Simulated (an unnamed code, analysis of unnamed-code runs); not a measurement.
## Formation energy and levels of the complex OV in C (Fd-3m)

Wanted: the transition levels of a complex in C (Fd-3m), from a cell of 64 host atoms with 1 site emptied and 1 O put on a site of the host.

Method: place-levels on r2SCAN runs: charge-transition levels and formation energies with image-charge correction and potential alignment at the atomic sites, in the unnamed code.

Experimental background.

For C, diamond (bulk crystal), “Enhanced Electron Emission Performance and Air‐Surface Stability in ScO‐Terminated Diamond for Thermionic Energy Converters” (2024, pmc:11600692) quotes earlier work: band gap (experimental band gap used as input) 5.47 eV [Literature experimental gap used as input, no source or temperature given; indirect gap …].

## 1. The starting structure

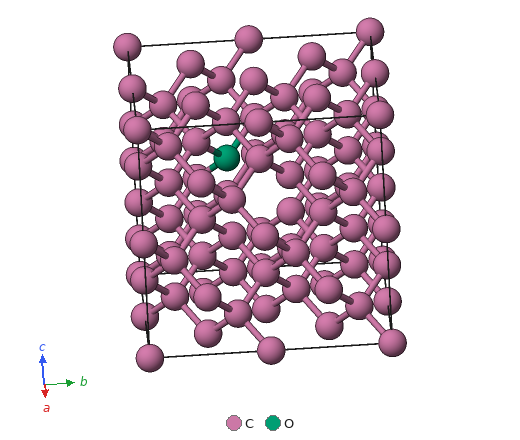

Start, viewed slightly off an axis; carbon pink, oxygen teal. Bonds to atoms that aren't drawn are left out. Some periodic images of atoms are drawn too.

The cell holds 63 atoms: 62 C and 1 O. Its edges and angles: a = 7.121 Å, b = 7.121 Å, c = 7.121 Å, α = 90.0°, β = 90.0°, γ = 90.0°. It derives from C (space group Fd-3m). Nearest the centre at fractional (0.500, 0.500, 0.500): C23 at 1.54 Å, C38 at 1.54 Å, C60 at 1.54 Å, O16 at 1.54 Å, C28 at 2.52 Å, C27 at 2.52 Å, C19 at 2.52 Å, C12 at 2.52 Å.

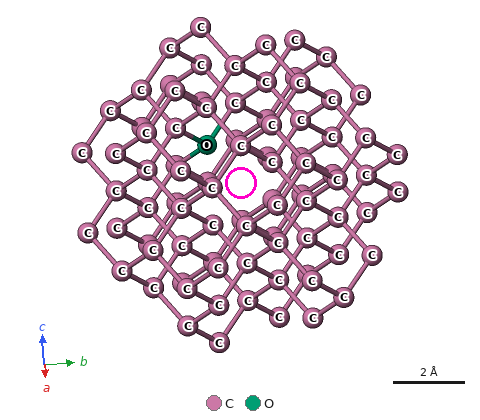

The atoms within 5 Å of the centre. A ring marks the centre wherever it is empty.

Known beforehand: the electronic dielectric constant, 5.87, and the static one, 5.87, from a response run on this crystal (DFPT, PBEsol) at that run's own cell.

The cell's shortest repeat is 7.1 Å.

## 2. The runs of each charge state

A transition level is the Fermi level at which two charge states cost the same, so each charge needs its own total energy, at its own relaxed structure.

Each atom starts 0.05 Å or so off its site in a random direction: a symmetric start keeps its symmetry, and would miss off-centre moves and Jahn–Teller distortions. Forces are taken at the zone centre alone. The cell holds 1 electron fewer than the neutral one, with a uniform background that keeps it neutral on the whole. The electron count is odd, so at least one spin is unpaired; this run locks the moment at 1 μB.

The sampling was tested on the host first: at the k-points planned (1x1x1 Gamma-centred) its energy lies 0.098 eV an atom from the dense-mesh value, so the final energies take a denser sampling.

One state's input; the others differ in charge, spin, start and seed, and in occupations where the table says so.

qp1_M1.relax_smeared/input.yaml

```yaml
crystal:
  lattice:
    - [7.1205178, 0.0, 0.0]
    - [0.0, 7.1205178, 0.0]
    - [0.0, 0.0, 7.1205178]
  atoms:
    - { symbol: C, position: [0.0, 0.0, 0.0] }
    - { symbol: C, position: [0.0, 0.25, 0.25] }
[... 9 atom lines left out ...]
    - { symbol: C, position: [0.25, 0.25, 0.5] }
[... 3 atom lines left out ...]
    - { symbol: O, position: [0.375, 0.375, 0.625] }
[... 2 atom lines left out ...]
    - { symbol: C, position: [0.25, 0.5, 0.25] }
[... 3 atom lines left out ...]
    - { symbol: C, position: [0.375, 0.625, 0.375] }
[... 3 atom lines left out ...]
    - { symbol: C, position: [0.25, 0.5, 0.75] }
    - { symbol: C, position: [0.25, 0.75, 0.5] }
[... 5 atom lines left out ...]
    - { symbol: C, position: [0.5, 0.25, 0.25] }
[... 3 atom lines left out ...]
    - { symbol: C, position: [0.625, 0.375, 0.375] }
[... 3 atom lines left out ...]
    - { symbol: C, position: [0.5, 0.25, 0.75] }
[... 1 atom line left out ...]
    - { symbol: C, position: [0.75, 0.25, 0.5] }
    - { symbol: C, position: [0.625, 0.125, 0.625] }
    - { symbol: C, position: [0.625, 0.375, 0.875] }
[... 3 atom lines left out ...]
    - { symbol: C, position: [0.5, 0.75, 0.25] }
    - { symbol: C, position: [0.75, 0.5, 0.25] }
[... 1 atom line left out ...]
    - { symbol: C, position: [0.625, 0.625, 0.125] }
[... 1 atom line left out ...]
    - { symbol: C, position: [0.875, 0.625, 0.375] }
[... 1 atom line left out ...]
    - { symbol: C, position: [0.5, 0.75, 0.75] }
    - { symbol: C, position: [0.75, 0.5, 0.75] }
    - { symbol: C, position: [0.75, 0.75, 0.5] }
    - { symbol: C, position: [0.625, 0.625, 0.625] }
[... 2 atom lines left out ...]
    - { symbol: C, position: [0.875, 0.875, 0.625] }
  host:
    repeats: [2, 2, 2]
    atoms:
      - { symbol: C, position: [0.0, 0.0, 0.0] }
      - { symbol: C, position: [0.0, 0.5, 0.5] }
      # ... 6 more atoms of the perfect host
total_charge: 1
basis:
  ecutwfc: 500
  xc_grid: 2
hamiltonian:
  xc: r2scan
kpoints:
  mp_grid: { grid: [1, 1, 1] }
magnetization:
  spin_polarized: true
  initial_magnetization: 1
  spin_locking: { lock_magnetization: hard }
scf:
  occupations: { method: fermi_dirac, width: 0.01 }
  max_iter: 100
output:
  forces: true
  charged_corrections:
    epsilon: 5.87
    static_epsilon: 5.87
    defect_position: [0.5, 0.5, 0.5]
relax:
  f_tol: 0.01
  max_steps: 80
  random_displacement: { amplitude: 0.05, seed: 1699 }
checkpoint:
  write: "../qp1_M1.relax_smeared.run"
  compress: false
  write_wavefunctions: true
  write_every: 100000
```

Started as:

```bash
> dft run input.yaml --threads 4 --pin off --max-ram 8478MiB --backend cpu --events-out ev --progress --plain --runs-dir out
```

The relaxed structure is kept and the sampling changed to a 2×2×2 shifted mesh.

The run of this state that the levels use, under r2SCAN:

qp1_M1.point/input.yaml

```yaml
crystal:
  checkpoint: "../qp1_M1.relax_smeared.run"
  host: checkpoint
total_charge: 1
basis:
  ecutwfc: 500
  xc_grid: 2
hamiltonian:
  xc: r2scan
kpoints:
  mp_grid: { grid: [2, 2, 2], shift: [0.5, 0.5, 0.5] }
magnetization:
  spin_polarized: true
  initial_magnetization: 1
  spin_locking: { lock_magnetization: hard }
scf:
  occupations: { method: fermi_dirac, width: 0.01 }
  max_iter: 100
output:
  forces: true
  eigenvalues: true
  charged_corrections:
    epsilon: 5.87
    static_epsilon: 5.87
    defect_position: [0.5, 0.5, 0.5]
  eigenstates: { localisation: true }
  populations: true
  efg: {}
  band_densities: [{ bands: [v1, v1] }, { bands: [c1, c1] }]
  write_density: true
  write_potential: true
  volumetric_format: npy
checkpoint:
  read: "../qp1_M1.relax_smeared.run"
  write: "../qp1_M1.point.run"
  compress: false
  write_wavefunctions: false
  write_every: 100000
```

Relaxations under r2SCAN at the zone centre alone; times on 4 threads of Arm Neoverse V2, shared host:

| charge | moment (μB) | occupations | outcome | steps | largest displacement against the far atoms (Å) | time |
| --- | --- | --- | --- | --- | --- | --- |
| 0 | 2 | fermi-dirac | converged | 7 | 0.14 | 59 s |
| 0 | 0 | fermi-dirac | converged | 6 | 0.14 | 40 s |
| +1 | 1 | fermi-dirac | converged | 7 | 0.14 | 57 s |

Single points under r2SCAN at a 2×2×2 shifted mesh; times on 4 threads of Arm Neoverse V2, shared host:

| charge | moment (μB) | occupations | outcome | time |
| --- | --- | --- | --- | --- |
| 0 | 2 | fermi-dirac | converged | 40 s |
| 0 | 0 | fermi-dirac | converged | 33 s |
| +1 | 1 | fermi-dirac | converged | 77 s |

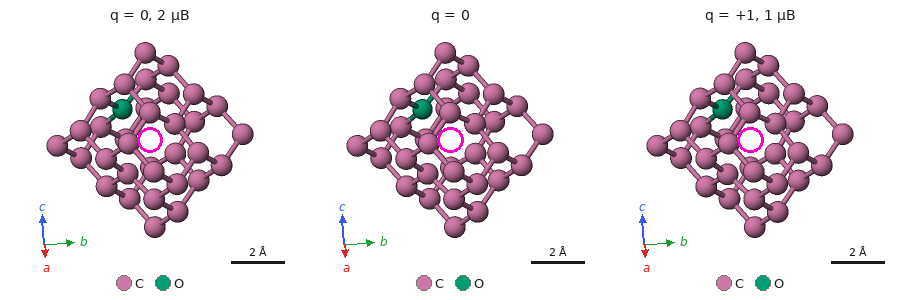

The structures near the centre after relaxation with r2SCAN, by charge. A ring marks the centre wherever it is empty.

Distances (Å) from the ideal centre to the nearest atoms after relaxation with r2SCAN:

| charge | moment (μB) | 1. | 2. | 3. | 4. | 5. | 6. |
| --- | --- | --- | --- | --- | --- | --- | --- |
| 0 | 2 | C 1.65 | C 1.65 | C 1.66 | O 1.68 | C 2.49 | C 2.49 |
| 0 | 0 | C 1.66 | C 1.66 | C 1.67 | O 1.68 | C 2.49 | C 2.49 |
| +1 | 1 | C 1.64 | C 1.67 | O 1.67 | C 1.68 | C 2.48 | C 2.48 |

## 3. Levels against the band edges, r2SCAN

A charged cell interacts with its images and the background, and its potential has another zero than the host's. place-levels removes the first by a point-charge model, screened by the static dielectric constant since the ions have relaxed around the charge, and the second by comparing potentials at atoms far from the defect.

The host is a run of the defect-free crystal in the same cutoffs, grids and k-points, so that basis and sampling errors cancel in part in the differences. The host is run in a cell of 8 atoms on a matching mesh. Its band edges are searched through the zone by a band path, so the gap is smaller than, or equal to, that on the mesh. Chemical potentials are energies per atom of C (diamond) and O (O2 molecule), run with the same functional and cutoff. Carbon is taken as diamond, which semilocal functionals can put about 0.1 eV an atom over graphite.

levels.point.yaml

```yaml
host:
  run: host.point.run
states: [q0_M2.point.run, q0.point.run, qp1_M1.point.run]
geometry_from:
  q0_M2.point.run: q0_M2.relax_smeared.run
  q0.point.run: q0.relax_smeared.run
  qp1_M1.point.run: qp1_M1.relax_smeared.run
chemical_potentials:
  C:
    energy: -251.555749
    dataset: <sha256 of the dataset>
  O:
    energy: -565.983079
    dataset: "<sha256 of the dataset>"
epsilon: 5.87
static_epsilon: 5.87
vertical:
  - { from: qp1_M1.point.run, to: qp1_M1.point_neutral.run }
```

Started as:

```bash
> dft place-levels levels.point.yaml -- --threads 4 --pin off --max-ram 8478MiB
```

Numbers of over 12 decimals in the logs are rounded to 6 here.

Log:

```text
[... repeated set-up lines and file paths are left out, and long positions are rounded to six places ...]
(+1/0) 1.342 eV above the valence edge, 3.019 eV under the conduction edge
formation energy of charge +1: +5.307 eV with the Fermi level at the valence edge
formation energy of charge 0: +6.649 eV with the Fermi level at the valence edge
vertical +1 to 0: no energy, since no alignment is typed
  the change from vertical[0].from (qp1_M1.point.run) to vertical[0].to (qp1_M1.point_neutral.run): by its potential at epsilon 5.87 it stands at 0.524 0.574 0.426, with an rms radius of about 2.1 Å (1.4 1.2 1.2 Å across the planes of the cell's vectors); [...]
  edges by r2scan, gap 4.361 eV; the host is sampled to repeats of 20.14 Å
  the defect's cells are sampled to repeats of 20.14 Å, like sampling
  charge +1: -16170.5317 eV with its correction of +0.038 eV, at epsilon 5.87, aligned at sites: -0.4954 eV, mean over 35 atomic sites at or beyond 3.56 Å from the defect at [0.5000, 0.5000, 0.5000], with +0.000000 for the charge's moments and without [...]
  charge 0: +0.091 eV for its dipole among its images, +0.000 omitted
  charge 0: states[1] (q0.point.run) stands 0.595 eV higher, with a moment of 0.00 μB against 2.00
  states[1] (q0.point.run): levels filled in part (TS 0.012 eV): its energy is of no whole electron's
  of states[2] (qp1_M1.point.run): it parts from the run at its places by a charge that spreads by about 1.4 Å along one vector (1.2 Å or more is wide), by its potential at epsilon 5.87, taken for that of held ions (one typed too small widens it), where the [...]
  of states[0] (q0_M2.point.run): the far atoms show a dipole or second moment of the defect's charge, for which the correction takes or leaves out 0.091 eV: further moments aren't read, and the relaxed atoms' own pattern can pass for one, so compare a larger [...]
  of states[1] (q0.point.run): the far atoms show a dipole or second moment of the defect's charge, for which the correction takes or leaves out 0.089 eV: further moments aren't read, and the relaxed atoms' own pattern can pass for one, so compare a larger [...]
  of vertical[0].from (qp1_M1.point.run): stability_check_not_made; [...]
  of vertical[0].to (qp1_M1.point_neutral.run): stability_check_not_made
```

The job ended after 0.25 s (4 threads of Arm Neoverse V2, shared host).

Levels between the charges placed, in eV above the valence top:

|  | gap (eV) | (+1/0) |
| --- | --- | --- |
| r2SCAN | 4.36 | 1.34 |

Corrections by state:

| charge | moment (μB) | image terms and alignment (eV) | band filling (eV) | ε used | over the lowest of its charge, as the program ranks them, band filling apart (eV) |
| --- | --- | --- | --- | --- | --- |
| +1 | 1.0 | 0.038 | - | 5.87 | 0.000 |
| 0 | 2.0 | 0.091 | - | - | 0.000 |
| 0 | 0.0 | 0.089 | - | - | 0.595 |

The charged structures listed were also run neutral, and place-levels reads from each pair, by the potential or the spins, how wide the charge is by which they differ; that can be the carrier of either run.

| charge | rms radius (Å) | spread where it is widest against the cell (Å) | wide from (Å) | reading |
| --- | --- | --- | --- | --- |
| +1 | 2.1 | 1.36 | 1.23 | wide |

The neutral runs of these pairs need not share the spin of the lowest neutral state, and very wide values only mean spread over the cell.

From the program's caveats on the states, each cut to its opening words:

- charge +1 (1 μB): it parts from the run at its places by a charge that spreads by about 1.4 Å along one vector (1.2 Å or more is wide), by its potential at epsilon 5.87, taken [...]
- charge +1 (1 μB), 0 (2 μB): flagged: stability check not made
- charge 0 (2 μB): the far atoms show a dipole or second moment of the defect's charge, for which the correction takes or leaves out 0.091 eV: further moments aren't read, and [...]
- charge 0: the far atoms show a dipole or second moment of the defect's charge, for which the correction takes or leaves out 0.089 eV: further moments aren't read, and [...]

Chemical potentials of the elements' reference phases, run alike. Formation energies (elemental references), with the Fermi level at the valence top and at the conduction bottom (gap 4.36 eV):

| charge | at valence top (eV) | at conduction bottom (eV) | correction included (eV) |
| --- | --- | --- | --- |
| +1 | 5.31 | 9.67 | 0.04 |
| 0 | 6.65 | 6.65 | 0.09 |

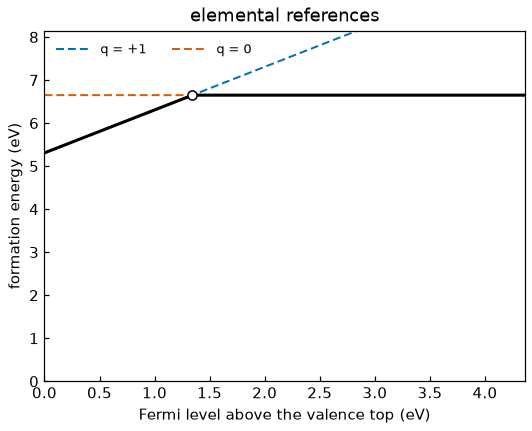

Formation energy against Fermi level; the thick line follows the lowest charge state and circles mark the transition levels.

Charge transition levels, in eV, zero at the valence-band top of the host:

|  | conduction bottom | valence top |
| --- | --- | --- |
| OV | 4.36 | 0.00 |

|  | level | energy (eV) |
| --- | --- | --- |
| OV | (+1/0) | 1.34 |

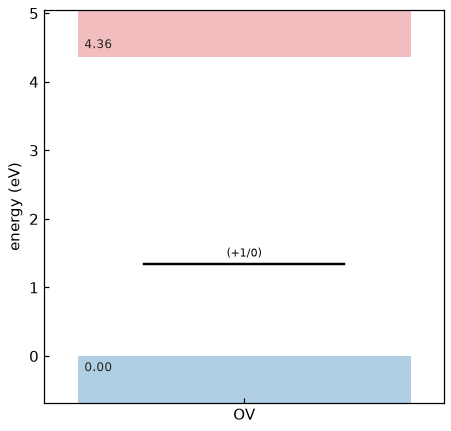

Charge transition levels. Shaded: valence and conduction bands.

## 4. Summary of results

```
gap of the host                                                             : 4.36 eV (r2SCAN)
level (plus 1/0)                                                            : 1.34 eV above the valence top
lowest of the charges placed, just above the valence top (0.02 eV)          : +1
lowest of the charges placed, just below the conduction bottom (0.02 eV)    : 0
lowest formation energy at mid-gap of the charges run, elemental references : 6.65 eV
```

In words: Of the charges placed (0 and +1), the lowest changes at 1.34 eV (+1/0) above the valence top, in a gap of 4.36 eV. Charges above +1 and below 0 were not placed, so these runs say nothing of levels that involve them. States placed: +1 at 1 μB; 0 at 2 μB and 0 μB. Other spin states or structures, where not listed, weren't placed. O is taken at its element; compounds, which aren't counted here, bound the chemical potentials and would shift these formation energies. Limits: the images are only 7.1 Å apart; r2SCAN makes the gap too small and tends to spread out bound carriers; where a gas molecule sets a chemical potential or the host's formation energy, its binding is uncorrected; force components of up to 0.44 eV/Å remain in a run at the final settings.

Comparison with the measured values:

| quantity | measured | r2SCAN |
| --- | --- | --- |
| band gap (least gap of the host) (eV) | 5.47 | 4.36 (-1.11 eV) |

Measured values from pmc:11600692 (2024).

How well it matches: The band gap is off by -1.11 eV: a clear miss. Local and semilocal functionals usually give gaps below the measured ones. Zero-point and thermal motion shift the measured gap.

[Logs are printed without paths, hosts, clocks, repeated set-up lines and the standing remarks that a program may print on its own settings, such as how far it seeks lower states.]

[Hosts, paths, dates, database ids (printed as entryN), source tags and the programs' standing remarks are cut or masked in the printed files.]

[Where a table of states has a column of steps, it counts the stored structures, which are thinned; the runs took as many ionic steps or more.]

[A defect's name tells the site on which it was built; relaxed atoms can leave that site.]

[For some hosts the program warned that the k-mesh of the response run may be too coarse for force constants and the static dielectric constant; such warnings are not shown here.]
